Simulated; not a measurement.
# Sr2Nb2O7 (Cmc2_1): the gap up the ladder of methods, part 2 of 2

What gap does each level of theory give for Sr2Nb2O7 (Cmc2_1), and in what time?

Density functionals, hybrids and G0W0, plane waves, PAW. Known limits of the many-body steps: finite bands, screening cutoff and k mesh; no spin-orbit coupling in G0W0; screening cutoff under 40 eV in some runs; crude mesh.

So far. Step 5 (PBE0 on the 4×4×4 mesh): Over mesh and listed points the gap is 4.871 eV, from k = (0.000, 0.500, 0.000) to k = Γ. The least direct gap found is 4.974 eV, at k = Γ. PBE0 against HSE06: 4.871 − 4.114 = +0.757 eV, with the same mesh, files and cutoff, and both edges at the same k points. Step 6 (G0W0@LDA, 4×4×2 mesh, 891 empty bands, screening to 120 …): Over all 14 irreducible mesh points the G0W0 gap is 4.253 eV, from k = (0.000, -0.500, 0.000) to k = Γ.

In doubt: masses and optical values from hybrid runs of this build are listed as unsure (steps 7, 8), which bears on the screening that GW takes from such a start.

### 7. G0W0@HSE06, 4×4×2 mesh, 414 empty bands, screening to 72 eV

This step: G0W0 on HSE06, plane waves, PAW.

input.yaml

```yaml
crystal:
  lattice:
    - [1.9665, -13.363, 0.0]
    - [1.9665, 13.363, 0.0]
    - [0.0, 0.0, 5.683]
  atoms:
    - { symbol: Sr, position: [0.5521877735, 0.4478122265, 0.5350979701] }
    - { symbol: Sr, position: [0.4478122265, 0.5521877735, 0.0350979701] }
    - { symbol: Sr, position: [0.2884570159, 0.7115429841, 0.4875494494] }
    - { symbol: Sr, position: [0.7115429841, 0.2884570159, 0.9875494494] }
    - { symbol: Nb, position: [0.1606484813, 0.8393515187, 0.5150898079] }
    - { symbol: Nb, position: [0.8393515187, 0.1606484813, 0.0150898079] }
    - { symbol: Nb, position: [0.9434264842, 0.0565735158, 0.5349215033] }
    - { symbol: Nb, position: [0.0565735158, 0.9434264842, 0.0349215033] }
    - { symbol: O, position: [0.0935471133, 0.9064528867, 0.3315407553] }
    - { symbol: O, position: [0.9064528867, 0.0935471133, 0.8315407553] }
    - { symbol: O, position: [0.2020724294, 0.7979275706, 0.2582045411] }
    - { symbol: O, position: [0.7979275706, 0.2020724294, 0.7582045411] }
    - { symbol: O, position: [0.5473132226, 0.4526867774, 0.0581390819] }
    - { symbol: O, position: [0.4526867774, 0.5473132226, 0.5581390819] }
    - { symbol: O, position: [0.9940311537, 0.0059688463, 0.2826369759] }
    - { symbol: O, position: [0.0059688463, 0.9940311537, 0.7826369759] }
    - { symbol: O, position: [0.8925161746, 0.1074838254, 0.3171551388] }
    - { symbol: O, position: [0.1074838254, 0.8925161746, 0.8171551388] }
    - { symbol: O, position: [0.3501854685, 0.6498145315, 0.0412420124] }
    - { symbol: O, position: [0.6498145315, 0.3501854685, 0.5412420124] }
    - { symbol: O, position: [0.7875113644, 0.2124886356, 0.234822764] }
    - { symbol: O, position: [0.2124886356, 0.7875113644, 0.734822764] }
kpoints:
  mp_grid: { grid: [4, 4, 2] }
hamiltonian:
  xc: hse06
scf:
  occupations: { method: fixed }
gw:
  n_empty_bands: 414
  ecut_chi: 72
  qp_bands: [v4, c4]
  qp_kpoints: band_edges
  screening: { model: contour_deformation }
```

Command:

```
$ dft run input.yaml --threads 24 --pin off --max-ram 82944MiB --backend cuda --events-out ev --progress --plain --runs-dir out --devices 1 --max-vram 78GiB
```

Numbers of over 12 decimals in the logs are rounded to 6 here.

What it wrote:

```text
GPUs: using 1 of 1 available (devices: 1).
[...]
Crystal: 22 atoms, lattice volume = 298.680 Å³
Basis set: ecut = 420 eV, 5889 PW (Γ)
Bands: 110, of which v1, the nominal top of the filled ones, is band 88 counted from 1 (87 counted from 0)
Symmetry: 4 space group operations
[...]
k-points: 14 of 32
[...]
7    89     13.2875   -14.0976    -4.3197   -19.5825  0.8080    14.4663    14.4528  root
     7    90     13.2875   -14.0976    -4.3197   -19.5825  0.8080    14.4663    14.4528  root
     7    91     13.6231   -14.3997    -4.5438   -20.0929  0.7976    14.7878    14.7724  root
[...]
13    89     11.8431   -13.3675    -4.1342   -18.5436  0.8168    12.8942    12.8851  root
    13    90     11.8431   -13.3675    -4.1342   -18.5436  0.8168    12.8942    12.8851  root
    13    91     12.5388   -13.4153    -4.1973   -18.7044  0.8144    13.6413    13.6306  root
    13    92     12.5388   -13.4153    -4.1973   -18.7044  0.8144    13.6413    13.6306  root
```

Run time: 82 s. Hardware: 1 × NVIDIA GB200 (shared by 2 runs) with 24 threads of Arm Neoverse V2, shared host; peak memory 4.1 GiB; 5 min of CPU time.

This step gave:

```
bands summed                                    : 502
RPA ε∞ on this mesh (eigenvalues)               : 3.519, 3.780, 3.803
plane waves in the screening matrix             : 407
G0W0 gap over the corrected points              : 4.693 eV
k of the valence top                            : 0, -0.5, 0
k of the conduction bottom                      : 0, 0, 0
starting gap on the mesh                        : 4.113 eV
Z at the valence top                            : 0.7817
Z at the conduction bottom                      : 0.8220
least direct G0W0 gap over the corrected points : 4.848 eV
```

Over all 14 irreducible mesh points the G0W0 gap is 4.693 eV, from k = (0.000, -0.500, 0.000) to k = Γ. The HSE06 gap of this run on the mesh is 4.113 eV. The two states that bound the G0W0 gap lie that far apart at the start, so the correction of the gap is 4.693 − 4.113 = +0.580 eV. G0W0@HSE06 against G0W0@LDA with 502 bands (a further run, in the table below): 4.693 − 4.273 = +0.420 eV, with the same mesh, files and cutoffs, and both edges at the same k points.

### 8. G0W0@PBE0, 4×4×2 mesh, 414 empty bands, screening to 72 eV

This step: G0W0 on PBE0, plane waves, PAW.

Edit input.yaml of step 7 so:

```diff
@@ -31,3 +31,3 @@
 hamiltonian:
-  xc: hse06
+  xc: pbe0
 scf:
```

What it wrote:

```text
GPUs: using 1 of 1 available (devices: 1).
[...]
Crystal: 22 atoms, lattice volume = 298.680 Å³
Basis set: ecut = 420 eV, 5889 PW (Γ)
Bands: 110, of which v1, the nominal top of the filled ones, is band 88 counted from 1 (87 counted from 0)
Symmetry: 4 space group operations
[...]
k-points: 14 of 32
[...]
7    89     13.6677   -14.0749    -4.1850   -19.1659  0.8196    14.5803    14.5736  root
     7    90     13.6677   -14.0749    -4.1850   -19.1659  0.8196    14.5803    14.5736  root
     7    91     14.0112   -14.3795    -4.3940   -19.6688  0.8103    14.9141    14.9065  root
[...]
13    89     12.2083   -13.3290    -4.0250   -18.1339  0.8276    12.9924    12.9881  root
    13    90     12.2083   -13.3290    -4.0250   -18.1339  0.8276    12.9924    12.9881  root
    13    91     12.9124   -13.3844    -4.0757   -18.2906  0.8254    13.7480    13.7428  root
    13    92     12.9124   -13.3844    -4.0757   -18.2906  0.8254    13.7480    13.7428  root
```

Wall time 84 s (1 × NVIDIA GB200 (shared by 2 runs) with 24 threads); peak memory 4.2 GiB.

This step gave:

- bands summed: 502
- RPA ε∞ on this mesh (eigenvalues): 3.344, 3.561, 3.583
- plane waves in the screening matrix: 407
- G0W0 gap over the corrected points: 4.919 eV
- k of the valence top: 0, -0.5, 0
- k of the conduction bottom: 0, 0, 0
- starting gap on the mesh: 4.871 eV
- Z at the valence top: 0.7940
- Z at the conduction bottom: 0.8323
- least direct G0W0 gap over the corrected points: 5.078 eV

Over all 14 irreducible mesh points the G0W0 gap is 4.919 eV, from k = (0.000, -0.500, 0.000) to k = Γ. The PBE0 gap of this run on the mesh is 4.871 eV. The two states that bound the G0W0 gap lie that far apart at the start, so the correction of the gap is 4.919 − 4.871 = +0.048 eV. G0W0@PBE0 against G0W0@HSE06 with 502 bands: 4.919 − 4.693 = +0.226 eV, with the same mesh, files and cutoffs, and both edges at the same k points. The program's warnings for this run: coarse exchange mesh.

### 9. All levels together

Each gap is the least one over the points named; times are wall times on shared hosts, not benchmarks. A G0W0 time includes the run's own self-consistent start. Runs with listed points see these and the mesh alone, so an edge that moves elsewhere is missed. Rows marked * are further runs, not shown as steps, whose inputs differ from the G0W0 step on the same start in the columns given; solver thresholds can differ too. Symmetry makes (0.000, 0.500, 0.000) and (0.000, -0.500, 0.000) one point.

| level | mesh | files, cutoff | bands summed, screening | points | gap (eV) | valence top | conduction bottom | least direct gap (eV) | time |
| --- | --- | --- | --- | --- | --- | --- | --- | --- | --- |
| LDA | 6×6×4 | soft_2 PAW, 420 eV | - | mesh and path | 2.652 | (0.000, 0.500, 0.000) | Γ | 2.747 | 3.1 s |
| LDA+SOC | 6×6×4 | soft_2 PAW, 420 eV | - | mesh and listed points | 2.650 | (0.000, 0.500, 0.000) | Γ | 2.746 | 5.6 s |
| HSE06 | 4×4×4 | soft_2 PAW, 420 eV | - | mesh and listed points | 4.114 | (0.000, 0.500, 0.000) | Γ | 4.216 | 37 s |
| PBE0 | 4×4×4 | soft_2 PAW, 420 eV | - | mesh and listed points | 4.871 | (0.000, 0.500, 0.000) | Γ | 4.974 | 36 s |
| G0W0@LDA* | 4×4×2 | soft_2 PAW, 420 eV | 234, 36 eV | all 14 irreducible mesh points | 4.669 | (0.000, -0.500, 0.000) | Γ | 4.809 | 12 s |
| G0W0@LDA* | 4×4×2 | soft_2 PAW, 420 eV | 502, 72 eV | all 14 irreducible mesh points | 4.273 | (0.000, -0.500, 0.000) | Γ | 4.418 | 28 s |
| G0W0@LDA | 4×4×2 | soft_2 PAW, 420 eV | 979, 120 eV | all 14 irreducible mesh points | 4.253 | (0.000, -0.500, 0.000) | Γ | 4.392 | 83 s |
| G0W0@LDA* | 2×2×2 | soft_2 PAW, 420 eV | 502, 72 eV | all 6 irreducible mesh points | 4.304 | (0.000, -0.500, 0.000) | Γ | 4.425 | 6.7 s |
| G0W0@HSE06 | 4×4×2 | soft_2 PAW, 420 eV | 502, 72 eV | all 14 irreducible mesh points | 4.693 | (0.000, -0.500, 0.000) | Γ | 4.848 | 82 s |
| G0W0@PBE0 | 4×4×2 | soft_2 PAW, 420 eV | 502, 72 eV | all 14 irreducible mesh points | 4.919 | (0.000, -0.500, 0.000) | Γ | 5.078 | 84 s |

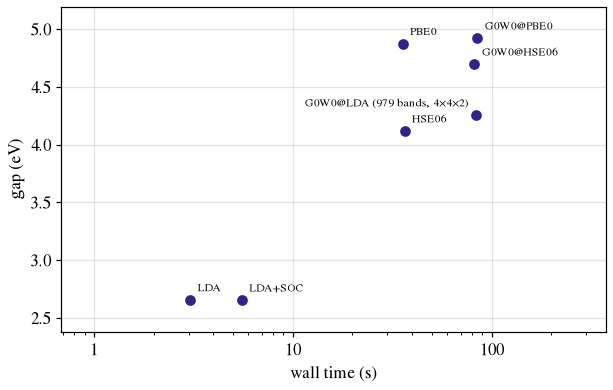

Gap against wall time for the runs shown as steps.

### 10. Results

```yaml
lda_over_mesh_and_path: 2.652 eV
lda_soc_over_mesh_and_listed_points: 2.650 eV
hse06_over_mesh_and_listed_points: 4.114 eV
pbe0_over_mesh_and_listed_points: 4.871 eV
g0w0_lda_979_bands_4x4x2_over_all_14_irreducible_mesh_points: 4.253 eV
g0w0_hse06_over_all_14_irreducible_mesh_points: 4.693 eV
g0w0_pbe0_over_all_14_irreducible_mesh_points: 4.919 eV
known_limits: finite bands, screening cutoff and k mesh; no spin-orbit coupling in G0W0; screening cutoff under 40 eV in some runs; crude mesh
```

The rows run from 2.650 eV (LDA+SOC) to 4.919 eV (G0W0@PBE0). They differ in mesh, bands and screening cutoff of G0W0 and the points over which the gap was sought as well as in level, so only pairs that share these are like for like. LDA+SOC against LDA: 2.650 − 2.652 = −0.002 eV, with the same mesh, set of files (read in its fully relativistic form for the spin-orbit run) and cutoff, and both edges at the same k points. The spin-orbit run sees mesh and listed points alone, so its gap is an upper bound: the coupling can move an edge off these points, the more so as this crystal has no centre of inversion, and the change over the zone, its sign included where it is small, is not known. PBE0 against HSE06: 4.871 − 4.114 = +0.757 eV, with the same mesh, files and cutoff, and both edges at the same k points. G0W0@HSE06 against G0W0@LDA with 502 bands: 4.693 − 4.273 = +0.420 eV, with the same mesh, files and cutoffs, and both edges at the same k points. G0W0@PBE0 against G0W0@HSE06 with 502 bands: 4.919 − 4.693 = +0.226 eV, with the same mesh, files and cutoffs, and both edges at the same k points. G0W0@LDA (979 bands, 4×4×2) moves the gap of its own start on the mesh by 4.253 − 2.652 = +1.601 eV, between the same two levels. Both edges that LDA shows over mesh and path lie at k points where levels were corrected. Levels at other points were not corrected, so a lower G0W0 gap elsewhere in the zone is not ruled out. G0W0@HSE06 moves the gap of its own start on the mesh by 4.693 − 4.113 = +0.580 eV, between the same two levels. Both edges that HSE06 shows over mesh and listed points lie at k points where levels were corrected. Levels at other points were not corrected, so a lower G0W0 gap elsewhere in the zone is not ruled out. G0W0@PBE0 moves the gap of its own start on the mesh by 4.919 − 4.871 = +0.048 eV, between the same two levels. Both edges that PBE0 shows over mesh and listed points lie at k points where levels were corrected. Levels at other points were not corrected, so a lower G0W0 gap elsewhere in the zone is not ruled out. What spin-orbit coupling does to the G0W0 levels was not computed, so no sum with the G0W0 gap is formed. For G0W0@LDA: from 234 bands and 36 eV to 979 bands and 120 eV the gap moves by 4.253 − 4.669 = −0.416 eV (rung by rung 4.669, 4.273, 4.253 eV); bands and screening cutoff rise together, so their parts are not told apart. A line in one over the bands through the two highest rungs gives 4.253 + (4.253 − 4.273) × 502 / (979 − 502) = 4.232 eV, and through the pair below 4.273 + (4.273 − 4.669) × 234 / (502 − 234) = 3.927 eV. The two differ by 0.305 eV, not under the 0.030 eV asked, so the law does not hold well over these rungs and the limit is not known. The other G0W0 rows are shown at one basis each (502 bands), so their distance from the limit is not known here. With the 2×2×2 mesh in place of the 4×4×2 mesh and all else as in the G0W0@LDA row with 502 bands, the gap differs by 4.304 − 4.273 = +0.031 eV, and that of the start by 2.648 − 2.652 = −0.004 eV. For G0W0@PBE0: the program's warnings for this run: coarse exchange mesh. The G0W0 runs are scalar-relativistic. G0W0@LDA runs of this series with other atomic data on the same mesh, not shown as steps, give 4.269 eV (hard PAW, 930 eV, 502 bands, screening to 72 eV; the table's row with the same empty bands and screening cutoff has 4.273 eV); where bands and cutoffs differ too, the part of the files is not isolated. A screening cutoff under 40 eV is crude: G0W0@LDA with 234 bands at 36 eV. The 2×2×2 mesh is crude for this cell: the images of its supercell lie only 8 Å apart.

[Paths, hosts, dates, memory and timing lines, banners, echoed tables and standing remarks are left out of the program output.]

[Logs are printed without paths, hosts, clocks, repeated set-up lines and the standing remarks that a program may print on its own settings, such as how far it seeks lower states.]

[Runs of the session that timed out or met a known fault of the program may be left out.]

[Cells called generated may have been cut or substituted from an entry of the Crystallography Open Database or the Materials Project.]

[Hosts, paths, dates, database ids (printed as entryN), source tags and the programs' standing remarks are cut or masked in the printed files.]

[Where an RPA ε∞ is given, it is that of the G0W0 mesh and is not shown converged in it. Names of k-points follow the symmetry that the program found, which can be lower than the space group named. Band edges on a path are those of the sampled points; other points can move an edge, and change direct to indirect where valleys lie close.]

[Hybrid gaps are those of their k-mesh and are not shown converged in it.]
